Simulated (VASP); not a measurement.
Run report: Hf, geometry relaxation (part 1 of 2)

The run: geometry relaxation of Hf (2 atoms in the cell). Method and program: Kohn-Sham DFT of a periodic cell, r2SCAN with rVV10, VASP PAW PBE potentials, recommended, no spin polarisation (VASP 6.6.1).

The structure derives from a Materials Project entry.

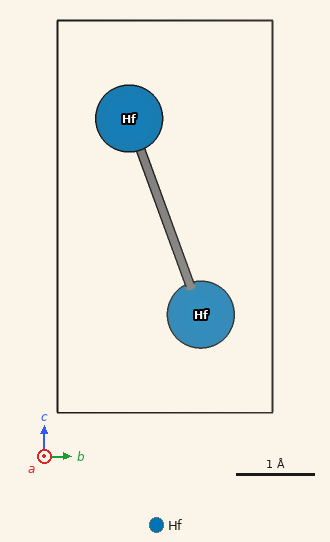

**Figure 1.** The structure as given in the input (ball-and-stick view of the cell of the calculation, along the a axis).

### Key numbers

| quantity | value |
| --- | --- |
| outcome | converged |
| space group (tolerance 0.01 Å) | P6₃/mmc (194) |
| electrons treated | 20 |
| free energy | −89.9555 eV |
| Fermi energy | 4.929 eV |
| gap on the k-point mesh | none (metallic) |
| pressure | 0.01 GPa |
| final volume | 44.14 Å³ |
| largest force (length of the vector) at the end | under 0.001 eV/Å |
| final cell | a = 3.185 Å, b = 3.185 Å, c = 5.022 Å, α = 90.00°, β = 90.00°, γ = 120.00° |
| hardware | 1 thread of Intel Xeon (Granite Rapids), 176 GiB of memory available, shared host |
| wall time | 15 min |
| peak memory | 0.39 GiB |

### Remarks

Spin–orbit coupling is left out, which matters for Hf.

### INCAR
```
PREC     = Accurate       # precision mode
ENCUT    = 600            # plane-wave cutoff, eV
EDIFF    = 1E-7           # SCF threshold, eV
ISMEAR   = 0              # smearing method
SIGMA    = 0.1            # smearing width, eV
LREAL    = False          # projectors in reciprocal space
LASPH    = True           # aspherical terms in the spheres
NELM     = 100            # most SCF steps
ALGO     = Normal         # electronic algorithm
ISIF     = 3              # what is computed and relaxed
LWAVE    = False          # write WAVECAR
LCHARG   = False          # write CHGCAR
METAGGA  = R2SCAN         # meta-GGA
LMIXTAU  = True         
LUSE_VDW = True         
IVDW_NL  = 2            
BPARAM   = 11.95        
CPARAM   = 0.0093       
IBRION   = 2              # ionic algorithm
NSW      = 90             # ionic steps
EDIFFG   = -0.005         # ionic threshold
```

### KPOINTS
```
Automatic mesh
0
Gamma
  15 15 8
```

### POSCAR
```
Hf
1.0
    3.1923846300      0.0000000000      0.0000000000
   -1.5961923200      2.7646861900      0.0000000000
    0.0000000000      0.0000000000      5.0450416400
Hf
2
Direct
    0.3333333300      0.6666666700      0.2500000000
    0.6666666700      0.3333333300      0.7500000000
```

Run as:
```bash
cat potpaw_PBE.64/Hf_pv/POTCAR > POTCAR
mpirun -np 1 vasp_std > vasp.out
```

### OSZICAR
```
N       E                     dE             d eps       ncg     rms          rms(c)
DAV:   1    -0.208152230743E+02   -0.20815E+02   -0.13212E+04  3780   0.158E+03
DAV:   2    -0.933783981105E+02   -0.72563E+02   -0.71430E+02  4686   0.299E+02
DAV:   3    -0.956393956619E+02   -0.22610E+01   -0.22233E+01  5112   0.337E+01
DAV:   4    -0.956643995773E+02   -0.25004E-01   -0.24970E-01  4462   0.422E+00
DAV:   5    -0.956647900635E+02   -0.39049E-03   -0.39044E-03  5306   0.432E-01    0.717E+01
DAV:   6    -0.905394923590E+02    0.51253E+01   -0.89358E-01  3876   0.958E+00    0.408E+01
DAV:   7    -0.879601691819E+02    0.25793E+01   -0.21918E+00  4086   0.121E+01    0.566E+00
DAV:   8    -0.908862874302E+02   -0.29261E+01   -0.15405E+00  3972   0.101E+01    0.114E+01
DAV:   9    -0.899906800366E+02    0.89561E+00   -0.33624E-01  3804   0.770E+00    0.236E+00
DAV:  10    -0.901856294502E+02   -0.19495E+00   -0.23015E-01  3834   0.654E+00    0.310E+00
DAV:  11    -0.899404855815E+02    0.24514E+00   -0.97723E-02  3816   0.425E+00    0.111E+00
DAV:  12    -0.899390151848E+02    0.14704E-02   -0.36238E-03  4980   0.652E-01    0.904E-01
DAV:  13    -0.899554306800E+02   -0.16415E-01   -0.33504E-02  3846   0.229E+00    0.501E-01
DAV:  14    -0.899544117655E+02    0.10189E-02   -0.11795E-03  4548   0.367E-01    0.161E-01
DAV:  15    -0.899547395698E+02   -0.32780E-03   -0.51860E-05  4644   0.719E-02    0.168E-01
DAV:  16    -0.899542468768E+02    0.49269E-03   -0.23367E-04  3912   0.187E-01    0.361E-01
DAV:  17    -0.899542989780E+02   -0.52101E-04   -0.12201E-04  4050   0.110E-01    0.121E-01
DAV:  18    -0.899542945623E+02    0.44157E-05   -0.54532E-05  4050   0.682E-02    0.406E-02
DAV:  19    -0.899542880923E+02    0.64700E-05   -0.10124E-06  5190   0.907E-03    0.590E-02
DAV:  20    -0.899542914088E+02   -0.33165E-05   -0.50371E-06  4146   0.216E-02    0.336E-02
DAV:  21    -0.899542797409E+02    0.11668E-04   -0.81769E-06  3936   0.212E-02    0.173E-02
DAV:  22    -0.899542766974E+02    0.30435E-05   -0.88263E-07  4140   0.104E-02    0.638E-03
DAV:  23    -0.899542785370E+02   -0.18396E-05   -0.33439E-07  4056   0.556E-03    0.146E-03
DAV:  24    -0.899542772835E+02    0.12535E-05   -0.64940E-08  2148   0.282E-03    0.186E-03
DAV:  25    -0.899542785986E+02   -0.13151E-05   -0.33680E-08  2130   0.190E-03    0.169E-03
DAV:  26    -0.899542778221E+02    0.77649E-06   -0.64262E-09  2124   0.987E-04    0.148E-03
DAV:  27    -0.899542780323E+02   -0.21018E-06   -0.12042E-09  2106   0.352E-04    0.519E-04
DAV:  28    -0.899542778645E+02    0.16776E-06   -0.93598E-10  2088   0.346E-04    0.405E-04
DAV:  29    -0.899542779954E+02   -0.13083E-06   -0.23842E-10  2088   0.141E-04    0.316E-05
DAV:  30    -0.899542779297E+02    0.65620E-07   -0.74449E-11  2082   0.928E-05
   1 F= -.89954278E+02 E0= -.89951169E+02  d E =-.899543E+02
       N       E                     dE             d eps       ncg     rms          rms(c)
DAV:   1    -0.899820216459E+02   -0.27744E-01   -0.81549E-01  3780   0.816E+00    0.242E+00
DAV:   2    -0.899610742791E+02    0.20947E-01   -0.53454E-02  3804   0.207E+00    0.626E-01
DAV:   3    -0.899549792105E+02    0.60951E-02   -0.11613E-02  3900   0.844E-01    0.303E-01
DAV:   4    -0.899535611623E+02    0.14180E-02   -0.33249E-03  4254   0.457E-01    0.204E-01
DAV:   5    -0.899536502241E+02   -0.89062E-04   -0.48787E-04  4436   0.238E-01    0.521E-02
DAV:   6    -0.899535910725E+02    0.59152E-04   -0.35542E-04  3876   0.214E-01    0.326E-02
DAV:   7    -0.899535944860E+02   -0.34136E-05   -0.14810E-04  3942   0.152E-01    0.304E-02
DAV:   8    -0.899535880139E+02    0.64721E-05   -0.37778E-05  4122   0.777E-02    0.577E-03
DAV:   9    -0.899535901903E+02   -0.21764E-05   -0.84110E-07  5088   0.938E-03    0.303E-03
DAV:  10    -0.899535888339E+02    0.13564E-05   -0.39885E-08  2580   0.251E-03    0.133E-03
DAV:  11    -0.899535908686E+02   -0.20347E-05   -0.12491E-07  2376   0.435E-03    0.987E-04
DAV:  12    -0.899535902803E+02    0.58828E-06   -0.14252E-08  2238   0.141E-03    0.116E-03
DAV:  13    -0.899535903709E+02   -0.90545E-07   -0.23399E-09  2166   0.541E-04
   2 F= -.89953590E+02 E0= -.89950662E+02  d E =0.687559E-03
       N       E                     dE             d eps       ncg     rms          rms(c)
DAV:   1    -0.899642011645E+02   -0.10611E-01   -0.25247E-01  3780   0.454E+00    0.139E+00
DAV:   2    -0.899578523306E+02    0.63488E-02   -0.17045E-02  3840   0.116E+00    0.349E-01
DAV:   3    -0.899559805080E+02    0.18718E-02   -0.34615E-03  3882   0.457E-01    0.164E-01
DAV:   4    -0.899555123184E+02    0.46819E-03   -0.10988E-03  4266   0.260E-01    0.107E-01
DAV:   5    -0.899555099772E+02    0.23412E-05   -0.15120E-04  4394   0.134E-01    0.311E-02
DAV:   6    -0.899555049909E+02    0.49862E-05   -0.10340E-04  3924   0.116E-01    0.198E-02
DAV:   7    -0.899554868279E+02    0.18163E-04   -0.47526E-05  3942   0.870E-02    0.189E-02
DAV:   8    -0.899555034003E+02   -0.16572E-04   -0.14920E-05  4032   0.492E-02    0.454E-03
DAV:   9    -0.899555019546E+02    0.14457E-05   -0.42623E-07  5022   0.705E-03    0.145E-03
DAV:  10    -0.899555027419E+02   -0.78727E-06   -0.16101E-08  2394   0.154E-03    0.720E-04
DAV:  11    -0.899555016012E+02    0.11407E-05   -0.43505E-08  2172   0.259E-03    0.579E-04
DAV:  12    -0.899555019080E+02   -0.30682E-06   -0.48162E-09  2112   0.823E-04    0.655E-04
DAV:  13    -0.899555018643E+02    0.43745E-07   -0.82704E-10  2088   0.305E-04
   3 F= -.89955502E+02 E0= -.89952472E+02  d E =-.122393E-02
       N       E                     dE             d eps       ncg     rms          rms(c)
DAV:   1    -0.899555042163E+02   -0.23083E-05   -0.64274E-05  3822   0.723E-02    0.221E-02
DAV:   2    -0.899555017841E+02    0.24321E-05   -0.42704E-06  3882   0.184E-02    0.548E-03
DAV:   3    -0.899555014691E+02    0.31501E-06   -0.89631E-07  3930   0.737E-03    0.270E-03
DAV:   4    -0.899555014843E+02   -0.15224E-07   -0.25853E-07  3418   0.408E-03
   4 F= -.89955501E+02 E0= -.89952473E+02  d E =-.122355E-02
       N       E                     dE             d eps       ncg     rms          rms(c)
DAV:   1    -0.899556150845E+02   -0.11362E-03   -0.71808E-03  3780   0.725E-01    0.803E-02
DAV:   2    -0.899555340072E+02    0.81077E-04   -0.13834E-04  5008   0.951E-02    0.405E-02
DAV:   3    -0.899555412535E+02   -0.72464E-05   -0.13234E-05  4590   0.355E-02    0.269E-02
DAV:   4    -0.899555313306E+02    0.99229E-05   -0.25148E-05  5052   0.345E-02    0.173E-02
DAV:   5    -0.899555342594E+02   -0.29288E-05   -0.41025E-06  4410   0.176E-02    0.118E-02
DAV:   6    -0.899555337043E+02    0.55508E-06   -0.58447E-07  4176   0.857E-03    0.639E-04
DAV:   7    -0.899555342339E+02   -0.52959E-06   -0.94290E-07  4038   0.101E-02    0.401E-04
DAV:   8    -0.899555343294E+02   -0.95503E-07   -0.37986E-08  2136   0.206E-03
   5 F= -.89955534E+02 E0= -.89952521E+02  d E =-.328451E-04
```

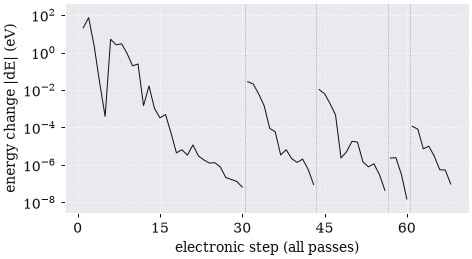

**Figure 2.** Convergence of the self-consistent field: energy change |dE| against the electronic step. Each stretch between dotted lines is the SCF of one geometry step of a relaxation. The 5 ionic steps take 4 to 30 electronic steps each. The density is held fixed in the first few steps, and dE rises again when its update begins.

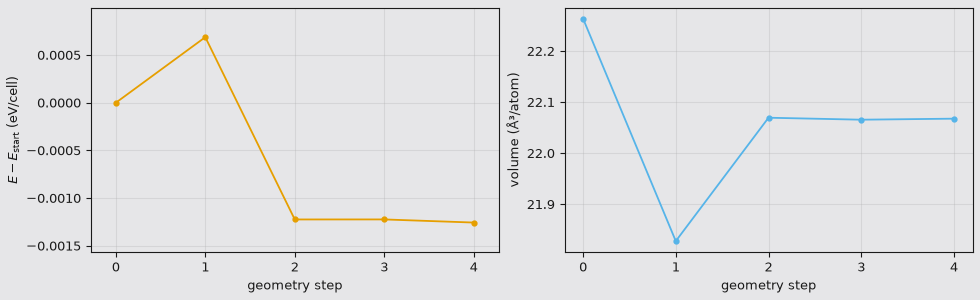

**Figure 3.** Progress of the relaxation, step by step (steps are counted from 0). The atoms keep their places relative to the cell (all moves are under 0.005 Å). The energy falls by 1.3 meV per cell of the calculation in 4 geometry steps. All forces vanish by symmetry, so only the cell relaxes.

### Parts of OUTCAR
```
PREC = Accurate
   ENCUT = 600
   EDIFF = 1E-7
   ISMEAR = 0
   LREAL = False
   LASPH = True
   NELM = 100
   ISIF = 3
   METAGGA = R2SCAN
   IVDW_NL = 2
   BPARAM = 11.95
   IBRION = 2
   NSW = 90
   EDIFFG = -0.005

 ion  position               nearest neighbor table
   1  0.333  0.667  0.250-   2 3.12   2 3.12   2 3.12   2 3.12   2 3.12   2 3.12
   2  0.667  0.333  0.750-   1 3.12   1 3.12   1 3.12   1 3.12   1 3.12   1 3.12

  LATTYP: Found a hexagonal cell.
 ALAT       =     3.1923846300
 C/A-ratio  =     1.5803364020

  Lattice vectors:

 A1 = (   3.1923846300,   0.0000000000,   0.0000000000)
 A2 = (  -1.5961923200,   2.7646861900,   0.0000000000)
 A3 = (   0.0000000000,   0.0000000000,   5.0450416400)

Analysis of symmetry for initial positions (statically):
=====================================================================
 Subroutine PRICEL returns:
 Original cell was already a primitive cell.

 Routine SETGRP: Setting up the symmetry group for a
 hexagonal supercell.

 Subroutine GETGRP returns: Found 24 space group operations
 (whereof 12 operations were pure point group operations)
 out of a pool of 24 trial point group operations.

The static configuration has the point symmetry D_3d.
 The point group associated with its full space group is D_6h.

Analysis of symmetry for dynamics (positions and initial velocities):
=====================================================================
 Subroutine PRICEL returns:
 Original cell was already a primitive cell.

 Routine SETGRP: Setting up the symmetry group for a
 hexagonal supercell.

 Subroutine GETGRP returns: Found 24 space group operations
 (whereof 12 operations were pure point group operations)
 out of a pool of 24 trial point group operations.

The dynamic configuration has the point symmetry D_3d.
 The point group associated with its full space group is D_6h.

 Subroutine INISYM returns: Found 24 space group operations
 (whereof 12 operations are pure point group operations),
 and found     1 'primitive' translations

----------------------------------------------------------------------------------------

                                     Primitive cell

  volume of cell :      44.5272

  direct lattice vectors                    reciprocal lattice vectors
     3.192384630  0.000000000  0.000000000     0.313245463  0.180852353  0.000000000
    -1.596192320  2.764686190  0.000000000     0.000000000  0.361704704  0.000000000
     0.000000000  0.000000000  5.045041640     0.000000000  0.000000000  0.198214419

  length of vectors
     3.192384630  3.192384634  5.045041640     0.361704704  0.361704704  0.198214419

  position of ions in fractional coordinates (direct lattice)
     0.333333330  0.666666670  0.250000000
     0.666666670  0.333333330  0.750000000

  ion indices of the primitive-cell ions
   primitive index   ion index
                 1           1
                 2           2

----------------------------------------------------------------------------------------

 KPOINTS: Automatic mesh

Automatic generation of k-mesh.
 Grid dimensions read from file:
 generate k-points for:   15   15    8

 Generating k-lattice:

  Cartesian coordinates                     Fractional coordinates (reciprocal lattice)
     0.020883031  0.012056824  0.000000000     0.066666667 -0.000000000  0.000000000
     0.000000000  0.024113647  0.000000000     0.000000000  0.066666667  0.000000000
     0.000000000  0.000000000  0.024776802     0.000000000  0.000000000  0.125000000

  Length of vectors
     0.024113647  0.024113647  0.024776802

  Shift w.r.t. Gamma in fractional coordinates (k-lattice)
     0.000000000  0.000000000  0.000000000

 Subroutine IBZKPT returns following result:
 ===========================================

 Found    135 irreducible k-points:

 Following reciprocal coordinates:
            Coordinates               Weight
  0.000000  0.000000  0.000000      1.000000
  0.066667  0.000000  0.000000      6.000000
  0.133333  0.000000  0.000000      6.000000
  0.200000  0.000000  0.000000      6.000000
  0.266667  0.000000  0.000000      6.000000
  0.333333  0.000000  0.000000      6.000000
  0.400000  0.000000  0.000000      6.000000
  0.466667  0.000000  0.000000      6.000000
  0.066667  0.066667  0.000000      6.000000
  0.133333  0.066667  0.000000     12.000000
  0.200000  0.066667  0.000000     12.000000
  0.266667  0.066667  0.000000     12.000000
  0.333333  0.066667  0.000000     12.000000
  0.400000  0.066667  0.000000     12.000000
  0.466667  0.066667  0.000000      6.000000
  0.133333  0.133333  0.000000      6.000000
  0.200000  0.133333  0.000000     12.000000
  0.266667  0.133333  0.000000     12.000000
  0.333333  0.133333  0.000000     12.000000
  0.400000  0.133333  0.000000     12.000000
  0.200000  0.200000  0.000000      6.000000
  0.266667  0.200000  0.000000     12.000000
  0.333333  0.200000  0.000000     12.000000
  0.400000  0.200000  0.000000      6.000000
 [... further k-points ...]
   k-points           NKPTS =    135   k-points in BZ     NKDIM =    135   number of bands    NBANDS=     14
   number of dos      NEDOS =    301   number of ions     NIONS =      2
   total plane-waves  NPLWV =  31360
   dimension x,y,z NGX =    28 NGY =   28 NGZ =   40
   dimension x,y,z NGXF=    56 NGYF=   56 NGZF=   80
   ions per type =               2
   NGX,Y,Z   is equivalent  to a cutoff of  14.58, 14.58, 13.18 a.u.
   NGXF,Y,Z  is equivalent  to a cutoff of  29.16, 29.16, 26.36 a.u.
 SYSTEM =  unknown system
   PREC   = accura    normal or accurate (medium, high low for compatibility)
   ISTART =      0    job   : 0-new  1-cont  2-samecut
   ICHARG =      2    charge: 1-file 2-atom 10-const
   ISPIN  =      1    spin polarized calculation?
   LNONCOLLINEAR =      F non collinear calculations
   LSORBIT =      F    spin-orbit coupling
   LASPH  =      T    aspherical Exc in radial PAW
   ENCUT  =  600.0 eV  44.10 Ry    6.64 a.u.   6.38  6.38 10.08*2*pi/ulx,y,z
   NELM   =    100;   NELMIN=  2; NELMDL= -5     # of ELM steps
   EDIFF  = 0.1E-06   stopping-criterion for ELM
   LREAL  =      F    real-space projection
   EDIFFG = -.5E-02   stopping-criterion for IOM
   NSW    =     90    number of steps for IOM
   IBRION =      2    ionic relax: 0-MD 1-quasi-New 2-CG
   NFREE  =      1    steps in history (QN), initial steepest desc. (CG)
   ISIF   =      3    stress and relaxation
   ISYM   =      2    0-nonsym 1-usesym 2-fastsym
   POTIM  = 0.5000    time-step for ionic-motion
   TEBEG  =    0.0;   TEEND  =   0.0 temperature during run
   PSTRESS=    0.0 pullay stress
   NELECT =      20.0000    total number of electrons
   NUPDOWN=      -1.0000    fix difference up-down
   EMIN   =  10.00;   EMAX   =-10.00  energy-range for DOS
   EFERMI =   0.00;   METHOD = LEGACY
   ISMEAR =     0;   SIGMA  =   0.10  broadening in eV -4-tet -1-fermi 0-gaus
   EFERMI_NEDOS =   21; number of points for ismear=-14 and -15
   IALGO  =     38    algorithm
   IMIX   =      4    mixing-type and parameters
     AMIX     =   0.40;   BMIX     =  1.00
     AMIX_MAG =   1.60;   BMIX_MAG =  1.00
  volume/ion in A,a.u.               =      22.26       150.24
  Fermi-wavevector in a.u.,A,eV,Ry     =   1.253746  2.369236 21.386713  1.571879
  Thomas-Fermi vector in A             =   2.387584
   LORBIT       =      0    0 simple, 1 ext, 2 COOP (PROOUT), +10 PAW based schemes
   METAGGA = R2SCAN    functional components
   LHFCALC =     F    Hartree Fock is set to
   AEXX    =    0.0000 exact exchange contribution
   IVDW_NL    =     2    kernel type
   BPARAM     =11.9500
   IVDW    =     0    specifies the selected vdW correction
   LEPSILON=     F    determine dielectric tensor
   LRPA    =     F    only Hartree local field effects (RPA)
 conjugate gradient relaxation of ions
 non-spin polarized calculation
 Gauss-broadening in eV      SIGMA  =   0.10
```
